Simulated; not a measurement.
**CH4ClF2NSi: reading failed and doubtful runs**

3 inputs were typed for CH4ClF2NSi. Each is run as it stands; the log then has to tell whether the result can be used.

Method: the settings change from run to run; program: unnamed code, Gaussian basis.

## 1. The relaxed structure

The geometry comes from an earlier relaxation with PBE0-D4 in a triple-zeta def2 set; it is a stationary point, not always the lowest conformer.

10 atoms, charge 0, spin multiplicity 1.

Atoms are counted from 1 here; the program's logs count them from 0.

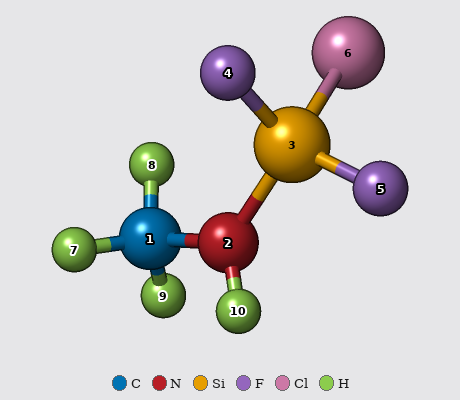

The geometry (carbon blue, nitrogen red, silicon amber, fluorine purple, chlorine pink, hydrogen green); atoms are numbered from 1 in the order of the file.

Geometry (Å):

```tsv
atom	x (Å)	y (Å)	z (Å)
C1	-0.3425	-0.5941	-1.2548
N2	0.4798	0.2059	-0.3696
Si3	0.2418	0.4498	1.2671
F4	0.5315	-0.8123	2.1760
F5	1.2448	1.5747	1.7373
Cl6	-1.6681	0.9792	1.6897
H7	0.1315	-1.5454	-1.5158
H8	-1.2945	-0.8187	-0.7707
H9	-0.5689	-0.0520	-2.1765
H10	1.3278	0.5617	-0.7799
```

## 2. Attempt 1

File in.yaml:

```yaml
crystal:
  periodic: [false, false, false]
  atoms:
    - {symbol: C, position_ang: [-0.335733, -0.609107, -1.232944]}
    - {symbol: N, position_ang: [0.488871, 0.216169, -0.373072]}
    - {symbol: Si, position_ang: [0.275105, 0.491970, 1.284984]}
    - {symbol: F, position_ang: [0.494095, -0.794887, 2.206756]}
    - {symbol: F, position_ang: [1.204136, 1.540697, 1.723174]}
    - {symbol: Cl, position_ang: [-1.611401, 1.010327, 1.727632]}
    - {symbol: H, position_ang: [0.122912, -1.562058, -1.568808]}
    - {symbol: H, position_ang: [-1.289523, -0.753339, -0.709002]}
    - {symbol: H, position_ang: [-0.650582, -0.046177, -2.131909]}
    - {symbol: Xx, position_ang: [1.263960, 0.613821, -0.793136]}
basis:
  gaussian: {orbitals: aug-cc-pVTZ}
magnetization: {spin_polarized: true, initial_magnetization: 2}
hamiltonian: {xc: {name: wB97}}
output: {forces: true}
```

Started as:

```sh
$ dft run in.yaml --threads 4 --pin off --events-out ev --progress --plain --max-ram 10444MiB
```

Log:

```text
Error: YAML parse error: error: line 13 column 16: `Xx` is not an element symbol (H … Og, case-exact)
  --> <input>:13:16
   |
11 |     - {symbol: H, position_ang: [-1.289523, -0.753339, -0.709002]}
12 |     - {symbol: H, position_ang: [-0.650582, -0.046177, -2.131909]}
13 |     - {symbol: Xx, position_ang: [1.263960, 0.613821, -0.793136]}
   |                ^ `Xx` is not an element symbol (H … Og, case-exact)
14 | basis:
15 |   gaussian: {orbitals: aug-cc-pVTZ}
   |
```

Run time: 0.05 s. Hardware: 4 threads of Arm Neoverse V2, shared host.

**Diagnosis.** The program refused the input. An element symbol is wrong. It also asks for charge 0 and multiplicity 3, another species or state than the molecule above. Its coordinates are also moved off the relaxed structure (shortest distance 0.97 Å, against 1.01 Å), and have to be restored too. Fix: correct the symbol, and set charge and spin to those of the species named.

## 3. Attempt 2

File in.yaml:

```yaml
crystal:
  periodic: [false, false, false]
  atoms:
    - {symbol: C, position_ang: [-0.351216, -0.644140, -1.232462]}
    - {symbol: N, position_ang: [0.347131, 0.266277, -0.412951]}
    - {symbol: Si, position_ang: [0.340716, 0.561249, 1.318482]}
    - {symbol: F, position_ang: [0.531939, -0.867712, 2.127631]}
    - {symbol: F, position_ang: [1.195053, 1.540884, 1.625644]}
    - {symbol: Cl, position_ang: [-1.632335, 0.916237, 1.567482]}
    - {symbol: H, position_ang: [0.180219, -1.496728, -1.555337]}
    - {symbol: H, position_ang: [-1.333842, -0.907383, -0.835945]}
    - {symbol: H, position_ang: [-0.463587, -0.065719, -2.163426]}
    - {symbol: H, position_ang: [1.346983, 0.713300, -0.704348]}
basis:
  gaussian: {orbitals: def2-SVPD, point_charges: [{charge: -1.00, position_ang: [4.284, 0.769, -0.986]}]}
magnetization: {spin_polarized: true, initial_magnetization: 10}
hamiltonian: {xc: {name: revPBE0}, dispersion: d3bj}
accuracy: high
output: {forces: true}
```

Same command.

Log, cut to the lines that bear on the results:

```text
Functional definition: revPBE0
  name "revPBE0"
  cite "Zhang & Yang, Phys. Rev. Lett. 80, 890 (1998) doi:10.1103/PhysRevLett.80.890"
  cite "Adamo & Barone, J. Chem. Phys. 110, 6158 (1999) doi:10.1063/1.478522"
  cite "Perdew, Burke & Ernzerhof, Phys. Rev. Lett. 77, 3865 (1996) doi:10.1103/PhysRevLett.77.3865"
[...]
3361 factors; integrals over basis functions are off by at most 3.7e-9 eV
[...]
mean field -28364.27983020 eV, -1042.3680577606 hartree, gradient 3.5e-8 eV, S^2 30.010969; 7 other end points of the search recorded, 0 dependent functions left out
[...]
reference -28364.27983401 eV, -1042.3680579004 hartree; 38, 28 occupied and 131, 141 virtual orbitals, 3361 factors
Total energy: -28364.78384450 eV, -1042.3865799442 hartree
Atom 0 at    -0.351216    -0.644140    -1.232462 Å, force     3.167957     2.634679     2.006542 eV/Å
Atom 1 at     0.347131     0.266277    -0.412951 Å, force    -1.761116    -4.710413    -7.727235 eV/Å
Atom 2 at     0.340716     0.561249     1.318482 Å, force    -8.338036    -8.990194    -4.130134 eV/Å
Atom 3 at     0.531939    -0.867712     2.127631 Å, force     2.561771    -8.502429     4.744620 eV/Å
Atom 4 at     1.195053     1.540884     1.625644 Å, force    16.156811    16.371487     5.168410 eV/Å
Atom 5 at    -1.632335     0.916237     1.567482 Å, force   -11.510405     2.342372     1.439325 eV/Å
Atom 6 at     0.180219    -1.496728    -1.555337 Å, force     1.402323    -2.250314     0.421264 eV/Å
Atom 7 at    -1.333842    -0.907383    -0.835945 Å, force    -3.125302    -0.571729     0.293676 eV/Å
Atom 8 at    -0.463587    -0.065719    -2.163426 Å, force    -1.213634     1.628368    -1.364855 eV/Å
Atom 9 at     1.346983     0.713300    -0.704348 Å, force     2.986830     2.158133    -0.869387 eV/Å
Dipole moment:     1.200481    -0.201282    -0.535419 e Å
```

Run time: 42 s. Hardware: 4 threads of Arm Neoverse V2, shared host; peak memory 1.3 GiB.

Diagnosis: It ended without an error, which proves nothing about the input. The spin is set far too high for this molecule. Its coordinates are also moved off the relaxed structure (shortest distance 1.06 Å, against 1.01 Å), and have to be restored too. It asks for 10 unpaired electrons; the ground state has 0. Its energy belongs to an excited spin state, not the ground state. To mend it, set initial_magnetization back to that of the ground state, and remove the point charge.

## 4. Attempt 3

File in.yaml:

```yaml
crystal:
  periodic: [false, false, false]
  atoms:
    - {symbol: C, position_ang: [-0.342545, -0.594107, -1.254829]}
    - {symbol: N, position_ang: [0.479800, 0.205870, -0.369611]}
    - {symbol: Si, position_ang: [0.241770, 0.449815, 1.267127]}
    - {symbol: F, position_ang: [0.531530, -0.812330, 2.176019]}
    - {symbol: F, position_ang: [1.244807, 1.574702, 1.737263]}
    - {symbol: Cl, position_ang: [-1.668113, 0.979228, 1.689659]}
    - {symbol: H, position_ang: [0.131497, -1.545364, -1.515772]}
    - {symbol: H, position_ang: [-1.294522, -0.818674, -0.770681]}
    - {symbol: H, position_ang: [-0.568856, -0.052018, -2.176513]}
    - {symbol: H, position_ang: [-0.042545, -0.594107, -0.954829]}
basis:
  gaussian: {orbitals: def2-SVPD}
hamiltonian: {xc: {name: wB97M-V}}
```

Launched as before.

Log:

```text
Functional definition: wB97M-V
  name "wB97M-V"
  cite "Mardirossian & Head-Gordon, J. Chem. Phys. 144, 214110 (2016) doi:10.1063/1.4952647"
  cite "Becke, J. Chem. Phys. 107, 8554 (1997) doi:10.1063/1.475007"
  cite "Vydrov & Van Voorhis, J. Chem. Phys. 133, 244103 (2010) doi:10.1063/1.3521275"
  # Of w^i u^j: cxij and so on, Table III.
  parameter omega = 0.3/bohr
  parameter cx = 0.15
  parameter cx01 = 1.007
  parameter cx10 = 0.259
  parameter css00 = 0.443
  parameter css04 = -1.437
  parameter css10 = -4.535
  parameter css20 = -3.390
  parameter css43 = 4.278
  parameter cos00 = 1.000
  parameter cos10 = 1.358
  parameter cos20 = 2.924
  parameter cos21 = -8.812
  parameter cos60 = -1.390
  parameter cos61 = 9.142
  parameter b = 6.0
  parameter c = 0.01
  gx(w, u) = 1 - cx + cx01*u + cx10*w
  gss(w, u) = css00 + css04*u^4 + css10*w + css20*w^2 + css43*w^4*u^3
  gos(w, u) = cos00 + cos10*w + (cos20 + cos21*u)*w^2 + (cos60 + cos61*u)*w^6
  exchange = spin_sum(e_x_unif_sr(omega)*gx(b97_w, b97_u_x)) + cx*exact_x_sr(omega) + exact_x_lr(omega)
  correlation = spin_sum(e_c_pw_mod_same_spin*gss(b97_w, b97_u_same))
      + integral(e_c_pw_mod_opposite_spin*gos(b97_w_opposite, b97_u_opposite)) + vv10(b, c)
1483 factors; their error is unknown
564 factors; integrals over basis functions are off by at most 1.9e-5 eV
mean field evaluation 1: about -28358.6374 eV, gradient 6.8e1 eV
mean field evaluation 2: about -28360.3023 eV, gradient 6.4e1 eV
mean field evaluation 4: about -28367.7923 eV, gradient 2.3e0 eV
mean field evaluation 8: about -28367.8115 eV, gradient 8.7e-2 eV
mean field evaluation 16: about -28367.8970 eV, gradient 2.0e-4 eV
mean field -28367.89697849 eV, -1042.5009855084 hartree, gradient 7.7e-5 eV, S^2 0.000000; 0 other end points of the search recorded, 0 dependent functions left out
reference -28367.89703960 eV, -1042.5009877539 hartree; 33, 33 occupied and 136, 136 virtual orbitals, 1483 factors
Total energy: -28367.89703960 eV, -1042.5009877539 hartree
```

Wall time 9 s (4 threads of Arm Neoverse V2, shared host).

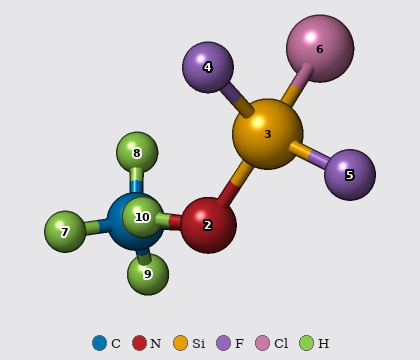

The geometry of this input.

**Diagnosis.** The run converged, but a converged run isn't a right one. One atom was put on top of another. The shortest distance is 0.42 Å (C1–H10), against 1.01 Å in the relaxed molecule. Its energy is no property of the relaxed molecule. To mend it, restore the atom's position.

## 5. How the tries ended

```tsv
attempt	level	ended	cause	time
1	wB97/aug-cc-pVTZ	refused	an element symbol is wrong	0.05 s
2	revPBE0/def2-SVPD	converged	the spin is set far too high for this molecule	42 s
3	wB97M-V/def2-SVPD	converged	one atom was put on top of another	9 s
```

1 refused, 2 converged. A refusal costs next to no computing time. The dangerous case is the input that converges on a wrong geometry, charge, spin, basis or grid: often only a look at the input shows it.
